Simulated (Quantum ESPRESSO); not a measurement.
# Workfunction calculation, with input and output: In

In (slab, 3 atoms in the cell), computed with Kohn-Sham DFT of a periodic cell, PBE, PseudoDojo 0.4.1 SR PBE standard, no spin polarisation (Quantum ESPRESSO 7.5).

The structure derives from a Materials Project entry.

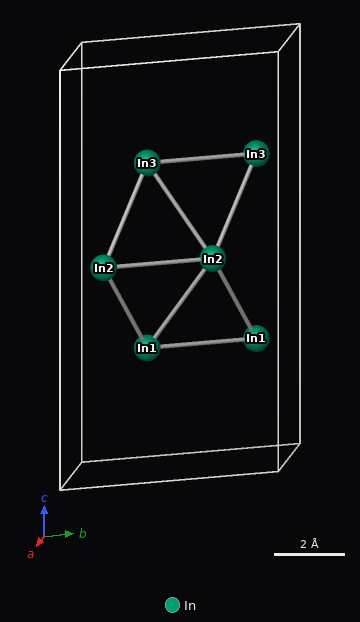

The input geometry (ball-and-stick view of the 1 × 2 repeat of the cell, with the vacuum cut short, seen slightly off an axis; atoms are numbered from 1 in the order of the input). An atom can appear more than once, as a periodic image. Near neighbours in the periodic cell (some may lie outside the picture): In has 9 In at 3.34 to 3.36 Å; In has 12 In at 3.34 to 3.36 Å.

### Input
```
&CONTROL
  calculation = 'scf'
  prefix = 'pwscf'
  outdir = './tmp'
  pseudo_dir = './pseudo'
  tprnfor = .true.
  disk_io = 'low'
/
&SYSTEM
  ibrav = 0
  celldm(1) = 8
  nat = 3
  ntyp = 1
  ecutwfc = 70
  nbnd = 28
  occupations = 'smearing'
  smearing = 'mp'
  degauss = 0.02204959
/
&ELECTRONS
  conv_thr = 3d-09
  electron_maxstep = 150
  mixing_beta = 0.3
  mixing_mode = 'local-TF'
/
ATOMIC_SPECIES
In   114.8180 In.upf
CELL_PARAMETERS alat
  0.7878940913652  -0.0000000000000   0.0000000000000
 -0.3939470456720   0.6823362986078   0.0000000000000
  0.0000000000000   0.0000000000000   4.8445828962010
ATOMIC_POSITIONS crystal
In     0.3333333300    0.6666666600    0.3656905620
In     0.6666666700    0.3333333400    0.5000000000
In     0.3333333300    0.6666666600    0.6343094380
K_POINTS automatic
9 9 1 0 0 0
```

### File pp_density.in
```
&INPUTPP
  prefix = 'pwscf'
  outdir = './tmp'
  filplot = 'density.dat'
  plot_num = 0
/
&PLOT
  nfile = 1
  filepp(1) = 'density.dat'
  iflag = 3
  output_format = 6
  fileout = 'density.cube'
/
```

### File pp_potential.in
```
&INPUTPP
  prefix = 'pwscf'
  outdir = './tmp'
  filplot = 'potential.dat'
  plot_num = 11
/
&PLOT
  nfile = 1
  filepp(1) = 'potential.dat'
  iflag = 3
  output_format = 6
  fileout = 'potential.cube'
/
```

### File pp_elf.in
```
&INPUTPP
  prefix = 'pwscf'
  outdir = './tmp'
  filplot = 'elf.dat'
  plot_num = 8
/
&PLOT
  nfile = 1
  filepp(1) = 'elf.dat'
  iflag = 3
  output_format = 6
  fileout = 'elf.cube'
/
```

Launch command:
```bash
OMP_NUM_THREADS=1 mpirun -n 2 pw.x -nk 2 -in pw.in > pw.out
OMP_NUM_THREADS=1 mpirun -n 1 pp.x -in pp_density.in > pp_density.out
OMP_NUM_THREADS=1 mpirun -n 1 pp.x -in pp_potential.in > pp_potential.out
OMP_NUM_THREADS=1 mpirun -n 1 pp.x -in pp_elf.in > pp_elf.out
```

### Output
```
This program is part of the open-source Quantum ESPRESSO suite
     for quantum simulation of materials; please cite
         "P. Giannozzi et al., J. Phys.:Condens. Matter 21 395502 (2009);
         "P. Giannozzi et al., J. Phys.:Condens. Matter 29 465901 (2017);
         "P. Giannozzi et al., J. Chem. Phys. 152 154105 (2020);
          URL
     in publications or presentations arising from this work. More details at

     Message from routine setup:
     using ibrav=0 with symmetry is DISCOURAGED, use correct ibrav instead

     K-points division:     npool     =       2
     Subspace diagonalization in iterative solution of the eigenvalue problem:
     a serial algorithm will be used

     G-vector sticks info
     --------------------
     sticks:   dense  smooth     PW     G-vecs:    dense   smooth      PW
     Sum         769     769    223               105459   105459   16533

     Using Slab Decomposition

     bravais-lattice index     =            0
     lattice parameter (alat)  =       8.0000  a.u.
     unit-cell volume          =    1333.4989 (a.u.)^3
     number of atoms/cell      =            3
     number of atomic types    =            1
     number of electrons       =        39.00
     number of Kohn-Sham states=           28
     kinetic-energy cutoff     =      70.0000  Ry
     charge density cutoff     =     280.0000  Ry
     scf convergence threshold =      3.0E-09
     mixing beta               =       0.3000
     number of iterations used =            8  local-TF  mixing
     Exchange-correlation= PBE
                           (   1   4   3   4   0   0   0)

     celldm(1)=   8.000000  celldm(2)=   0.000000  celldm(3)=   0.000000
     celldm(4)=   0.000000  celldm(5)=   0.000000  celldm(6)=   0.000000

     crystal axes: (cart. coord. in units of alat)
               a(1) = (   0.787894  -0.000000   0.000000 )
               a(2) = (  -0.393947   0.682336   0.000000 )
               a(3) = (   0.000000   0.000000   4.844583 )

     reciprocal axes: (cart. coord. in units 2 pi/alat)
               b(1) = (  1.269206  0.732776 -0.000000 )
               b(2) = (  0.000000  1.465553 -0.000000 )
               b(3) = ( -0.000000 -0.000000  0.206416 )

     PseudoPot. # 1 for In read from file:
     In.upf
     Pseudo is Norm-conserving + core correction, Zval = 13.0
     Generated using ONCVPSP code by D. R. Hamann
     Using radial grid of 1964 points,  6 beta functions with:
                l(1) =   0
                l(2) =   0
                l(3) =   1
                l(4) =   1
                l(5) =   2
                l(6) =   2

     atomic species   valence    mass     pseudopotential
     In               13.00   114.81800     In( 1.00)

     12 Sym. Ops. (no inversion) found

   Cartesian axes

     site n.     atom                  positions (alat units)
         1        In     tau(   1) = (   0.0000000   0.4548909   1.7716182  )
         2        In     tau(   2) = (   0.3939470   0.2274454   2.4222914  )
         3        In     tau(   3) = (   0.0000000   0.4548909   3.0729647  )

     number of k points=    12  Methfessel-Paxton smearing, width (Ry)=  0.0220
                       cart. coord. in units 2pi/alat
        k(    1) = (   0.0000000   0.0000000   0.0000000), wk =   0.0246914
        k(    2) = (   0.0000000   0.1628392   0.0000000), wk =   0.1481481
        k(    3) = (   0.0000000   0.3256784   0.0000000), wk =   0.1481481
        k(    4) = (   0.0000000   0.4885177   0.0000000), wk =   0.1481481
        k(    5) = (   0.0000000   0.6513569   0.0000000), wk =   0.1481481
        k(    6) = (   0.1410229   0.2442588   0.0000000), wk =   0.1481481
        k(    7) = (   0.1410229   0.4070981   0.0000000), wk =   0.2962963
        k(    8) = (   0.1410229   0.5699373   0.0000000), wk =   0.2962963
        k(    9) = (   0.1410229   0.7327765   0.0000000), wk =   0.1481481
        k(   10) = (   0.2820458   0.4885177   0.0000000), wk =   0.1481481
        k(   11) = (   0.2820458   0.6513569   0.0000000), wk =   0.2962963
        k(   12) = (   0.4230687   0.7327765   0.0000000), wk =   0.0493827

     Dense  grid:   105459 G-vectors     FFT dimensions: (  36,  36, 216)

     Initial potential from superposition of free atoms

     starting charge      38.9883, renormalised to      39.0000

     negative rho (up, down):  1.034E-05 0.000E+00
     Starting wfcs are   27 randomized atomic wfcs +    1 random wfcs

     Self-consistent Calculation

     iteration #  1     ecut=    70.00 Ry     beta= 0.30
     Davidson diagonalization with overlap
     ethr =  1.00E-02,  avg # of iterations =  6.2

     Threshold (ethr) on eigenvalues was too large:
     Diagonalizing with lowered threshold

     Davidson diagonalization with overlap
     ethr =  1.12E-04,  avg # of iterations =  6.1

     total energy              =    -398.69492084 Ry
     estimated scf accuracy    <       0.04555992 Ry

     iteration #  2     ecut=    70.00 Ry     beta= 0.30
     Davidson diagonalization with overlap
     ethr =  1.17E-04,  avg # of iterations =  1.2

     total energy              =    -398.68484584 Ry
     estimated scf accuracy    <       0.03054140 Ry

     iteration #  3     ecut=    70.00 Ry     beta= 0.30
     Davidson diagonalization with overlap
     ethr =  7.83E-05,  avg # of iterations =  3.3

     total energy              =    -398.68872910 Ry
     estimated scf accuracy    <       0.00208526 Ry

     iteration #  4     ecut=    70.00 Ry     beta= 0.30
     Davidson diagonalization with overlap
     ethr =  5.35E-06,  avg # of iterations =  8.7

     total energy              =    -398.68849904 Ry
     estimated scf accuracy    <       0.00169179 Ry

     iteration #  5     ecut=    70.00 Ry     beta= 0.30
     Davidson diagonalization with overlap
     ethr =  4.34E-06,  avg # of iterations =  3.7

     total energy              =    -398.68828045 Ry
     estimated scf accuracy    <       0.00095249 Ry

     iteration #  6     ecut=    70.00 Ry     beta= 0.30
     Davidson diagonalization with overlap
     ethr =  2.44E-06,  avg # of iterations =  6.0

     total energy              =    -398.68812445 Ry
     estimated scf accuracy    <       0.00040309 Ry

     iteration #  7     ecut=    70.00 Ry     beta= 0.30
     Davidson diagonalization with overlap
     ethr =  1.03E-06,  avg # of iterations =  5.2

     negative rho (up, down):  9.098E-05 0.000E+00

     total energy              =    -398.68821961 Ry
     estimated scf accuracy    <       0.00017331 Ry

     iteration #  8     ecut=    70.00 Ry     beta= 0.30
     Davidson diagonalization with overlap
     ethr =  4.44E-07,  avg # of iterations =  5.5

     negative rho (up, down):  2.319E-04 0.000E+00

     total energy              =    -398.68829622 Ry
     estimated scf accuracy    <       0.00004287 Ry

     iteration #  9     ecut=    70.00 Ry     beta= 0.30
     Davidson diagonalization with overlap
     ethr =  1.10E-07,  avg # of iterations =  5.4

     negative rho (up, down):  1.516E-04 0.000E+00

     total energy              =    -398.68829877 Ry
     estimated scf accuracy    <       0.00004420 Ry

     iteration # 10     ecut=    70.00 Ry     beta= 0.30
     Davidson diagonalization with overlap
     ethr =  1.10E-07,  avg # of iterations =  5.2

     negative rho (up, down):  9.383E-05 0.000E+00

     total energy              =    -398.68830774 Ry
     estimated scf accuracy    <       0.00000068 Ry

     iteration # 11     ecut=    70.00 Ry     beta= 0.30
     Davidson diagonalization with overlap
     ethr =  1.75E-09,  avg # of iterations =  4.8

     negative rho (up, down):  3.492E-05 0.000E+00

     total energy              =    -398.68830800 Ry
     estimated scf accuracy    <       0.00000027 Ry

     iteration # 12     ecut=    70.00 Ry     beta= 0.30
     Davidson diagonalization with overlap
     ethr =  6.83E-10,  avg # of iterations =  3.9

     negative rho (up, down):  1.595E-05 0.000E+00

     total energy              =    -398.68830800 Ry
     estimated scf accuracy    <       0.00000001 Ry

     iteration # 13     ecut=    70.00 Ry     beta= 0.30
     Davidson diagonalization with overlap
     ethr =  2.97E-11,  avg # of iterations =  3.3

     total energy              =    -398.68830796 Ry
     estimated scf accuracy    <          4.9E-09 Ry

     iteration # 14     ecut=    70.00 Ry     beta= 0.30
     Davidson diagonalization with overlap
     ethr =  1.27E-11,  avg # of iterations =  3.1

     End of self-consistent calculation

          k = 0.0000 0.0000 0.0000 ( 13345 PWs)   bands (ev):

   -12.8667 -12.8307 -12.8307 -12.7365 -12.7348 -12.7024 -12.7024 -12.6518
   -12.6518 -12.6091 -12.6091 -12.4914 -12.4914 -12.4720 -12.4720  -7.1582
    -5.8061  -3.8400  -0.2991   2.6181   5.0028   5.5290   7.0011   7.0433
     9.5454  10.1419  10.6355  10.6356

          k = 0.0000 0.1628 0.0000 ( 13259 PWs)   bands (ev):

   -12.8618 -12.8288 -12.7979 -12.7424 -12.7153 -12.6936 -12.6934 -12.6539
   -12.6192 -12.6175 -12.5945 -12.5096 -12.4957 -12.4946 -12.4716  -6.9177
    -5.5674  -3.6189  -0.0397   2.8408   5.2184   5.7510   7.2193   7.2526
     8.2337   9.4164   9.5685   9.7726

          k = 0.0000 0.3257 0.0000 ( 13231 PWs)   bands (ev):

   -12.8983 -12.7870 -12.7844 -12.7138 -12.7111 -12.7032 -12.6971 -12.6125
   -12.5960 -12.5442 -12.5384 -12.5356 -12.5311 -12.5061 -12.4703  -6.1892
    -4.8470  -2.9463   0.7170   3.4704   4.9147   5.8046   6.2003   6.4188
     7.7871   7.8764   7.9209   8.1563

          k = 0.0000 0.4885 0.0000 ( 13186 PWs)   bands (ev):

   -12.9440 -12.8379 -12.7789 -12.7512 -12.7274 -12.7147 -12.6173 -12.6158
   -12.5718 -12.5178 -12.5171 -12.5005 -12.4806 -12.4375 -12.4315  -4.9641
    -3.6389  -1.8111   1.7879   1.8620   3.1443   4.3704   5.0687   6.8747
     7.0950   7.5183   8.1886   8.4415

          k = 0.0000 0.6514 0.0000 ( 13156 PWs)   bands (ev):

   -12.9736 -12.8748 -12.7954 -12.7847 -12.7447 -12.7277 -12.6462 -12.5586
   -12.5521 -12.5195 -12.4796 -12.4667 -12.4535 -12.3725 -12.3713  -3.2741
    -1.9874  -1.0531   0.0265   0.4295   2.1612   3.4460   5.9708   6.1096
     6.5331   7.8874   8.5615   8.5826

          k = 0.1410 0.2443 0.0000 ( 13227 PWs)   bands (ev):

   -12.8590 -12.8323 -12.7662 -12.7333 -12.6985 -12.6809 -12.6770 -12.6614
   -12.6297 -12.5546 -12.5537 -12.5367 -12.5177 -12.5034 -12.4743  -6.4329
    -5.0877  -3.1718   0.4689   3.2746   5.6432   6.1721   6.3834   7.0757
     7.4771   7.6716   7.6820   8.6040

          k = 0.1410 0.4071 0.0000 ( 13190 PWs)   bands (ev):

   -12.8921 -12.8106 -12.7933 -12.7253 -12.6940 -12.6940 -12.6626 -12.6021
   -12.5985 -12.5652 -12.5561 -12.5111 -12.4848 -12.4670 -12.4517  -5.4547
    -4.1222  -2.2651   1.4410   3.3267   4.2209   4.6575   5.4821   6.4601
     6.7150   7.0868   7.1217   8.5114

          k = 0.1410 0.5699 0.0000 ( 13171 PWs)   bands (ev):

   -12.9265 -12.8546 -12.7776 -12.7537 -12.7231 -12.7134 -12.6256 -12.6091
   -12.5701 -12.5228 -12.4963 -12.4944 -12.4861 -12.4049 -12.4004  -3.9885
    -2.6803  -0.9518   0.6462   1.7644   2.9307   3.4651   4.8871   5.6779
     6.1628   7.1859   7.9244   8.3939

          k = 0.1410 0.7328 0.0000 ( 13160 PWs)   bands (ev):

   -12.9401 -12.8729 -12.7804 -12.7657 -12.7329 -12.7243 -12.6410 -12.5726
   -12.5695 -12.5203 -12.4912 -12.4624 -12.4506 -12.3888 -12.3864  -2.3801
    -1.6367  -1.1877  -0.1289   0.8090   1.5176   4.0214   4.6650   5.5697
     6.2194   6.5100   7.7382   8.4836

          k = 0.2820 0.4885 0.0000 ( 13200 PWs)   bands (ev):

   -12.8514 -12.8354 -12.7994 -12.7641 -12.6580 -12.6561 -12.6439 -12.6071
   -12.5855 -12.5731 -12.5689 -12.5057 -12.5004 -12.4189 -12.4102  -4.2319
    -2.9188  -1.1459   2.0656   2.5098   2.9522   3.3020   4.5587   4.8341
     5.7841   6.1293   7.4781   8.1905

          k = 0.2820 0.6514 0.0000 ( 13171 PWs)   bands (ev):

   -12.8525 -12.8444 -12.7867 -12.7683 -12.6497 -12.6481 -12.6362 -12.6222
   -12.5955 -12.5262 -12.5139 -12.4986 -12.4981 -12.4285 -12.4271  -2.5748
    -1.3213  -0.5125   0.7766   1.1123   2.0928   3.1106   3.4416   4.2482
     5.1872   6.6247   6.7738   8.9490

          k = 0.4231 0.7328 0.0000 ( 13206 PWs)   bands (ev):

   -12.8403 -12.8120 -12.7707 -12.7416 -12.7137 -12.6203 -12.6142 -12.5626
   -12.5405 -12.5402 -12.5345 -12.5251 -12.5026 -12.4786 -12.4774  -1.0967
    -1.0249  -0.2919   0.5285   1.1526   1.7839   2.1227   2.9398   3.2872
     5.1027   6.2307   7.4672   8.0672

     the Fermi energy is     1.8831 ev

!    total energy              =    -398.68830797 Ry
     estimated scf accuracy    <          7.9E-10 Ry
     smearing contrib. (-TS)   =      -0.00074410 Ry
     internal energy E=F+TS    =    -398.68756388 Ry

     The total energy is F=E-TS. E is the sum of the following terms:
     one-electron contribution =   -1453.76213542 Ry
     hartree contribution      =     746.99879658 Ry
     xc contribution           =    -120.10804270 Ry
     ewald contribution        =     428.18381766 Ry

     convergence has been achieved in  14 iterations

     Forces acting on atoms (cartesian axes, Ry/au):

     atom    1 type  1   force =     0.00000000   -0.00000000   -0.00262101
     atom    2 type  1   force =     0.00000000    0.00000000    0.00000000
     atom    3 type  1   force =    -0.00000000    0.00000000    0.00262101

     Total force =     0.003707     Total SCF correction =     0.000215

=------------------------------------------------------------------------------=
   JOB DONE.
=------------------------------------------------------------------------------=
```

### File pp_density.out
```
This program is part of the open-source Quantum ESPRESSO suite
     for quantum simulation of materials; please cite
         "P. Giannozzi et al., J. Phys.:Condens. Matter 21 395502 (2009);
         "P. Giannozzi et al., J. Phys.:Condens. Matter 29 465901 (2017);
         "P. Giannozzi et al., J. Chem. Phys. 152 154105 (2020);
          URL
     in publications or presentations arising from this work. More details at

     ./tmp/pwscf.save/

     IMPORTANT: XC functional enforced from input :
     Exchange-correlation= PBE
                           (   1   4   3   4   0   0   0)
     Any further DFT definition will be discarded
     Please, verify this is what you really want

     G-vector sticks info
     --------------------
     sticks:   dense  smooth     PW     G-vecs:    dense   smooth      PW
     Sum         769     769    223               105459   105459   16533

     Using Slab Decomposition

     Calling punch_plot, plot_num =   0
     Writing data to file  density.dat
     Reading data from file  density.dat

     Writing data to be plotted to file density.cube
     Plot Type: 3D                     Output format: Gaussian cube

=------------------------------------------------------------------------------=
   JOB DONE.
=------------------------------------------------------------------------------=
```

### File pp_potential.out
```
This program is part of the open-source Quantum ESPRESSO suite
     for quantum simulation of materials; please cite
         "P. Giannozzi et al., J. Phys.:Condens. Matter 21 395502 (2009);
         "P. Giannozzi et al., J. Phys.:Condens. Matter 29 465901 (2017);
         "P. Giannozzi et al., J. Chem. Phys. 152 154105 (2020);
          URL
     in publications or presentations arising from this work. More details at

     ./tmp/pwscf.save/

     IMPORTANT: XC functional enforced from input :
     Exchange-correlation= PBE
                           (   1   4   3   4   0   0   0)
     Any further DFT definition will be discarded
     Please, verify this is what you really want

     G-vector sticks info
     --------------------
     sticks:   dense  smooth     PW     G-vecs:    dense   smooth      PW
     Sum         769     769    223               105459   105459   16533

     Using Slab Decomposition

     Calling punch_plot, plot_num =  11
     Writing data to file  potential.dat
     Reading data from file  potential.dat

     Writing data to be plotted to file potential.cube
     Plot Type: 3D                     Output format: Gaussian cube

=------------------------------------------------------------------------------=
   JOB DONE.
=------------------------------------------------------------------------------=
```

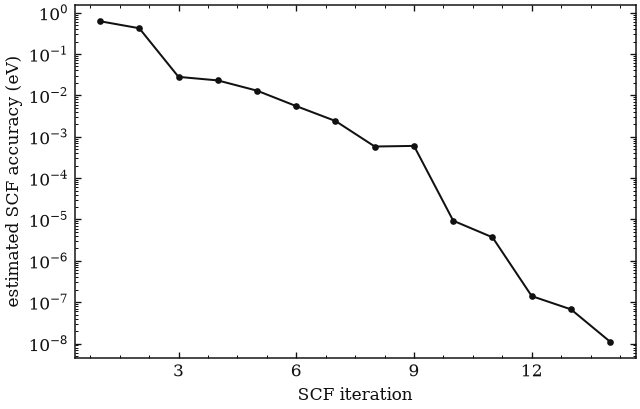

Convergence of the self-consistent field: estimated SCF accuracy against the iteration. The field takes 14 iterations in all.

### Summary

- outcome: converged
- electrons treated: 39
- free energy: −5424.4308 eV
- work function, top face: 3.86 eV
- work function, bottom face: 3.86 eV
- Fermi energy: 1.883 eV
- gap on the k-point mesh: none (metallic)
- work function (upper face): 3.86 eV
- largest force (length of the vector): 0.067 eV/Å
- hardware: 2 threads of Arm Neoverse V1, 24 GiB of memory available, shared host
- wall time: 81 s (CPU time 2.6 min)
- peak memory: 0.42 GiB

### Notes

The settings depart from the standard set-up of this series, which can bear on the numbers. Notes on the run: negative rho.
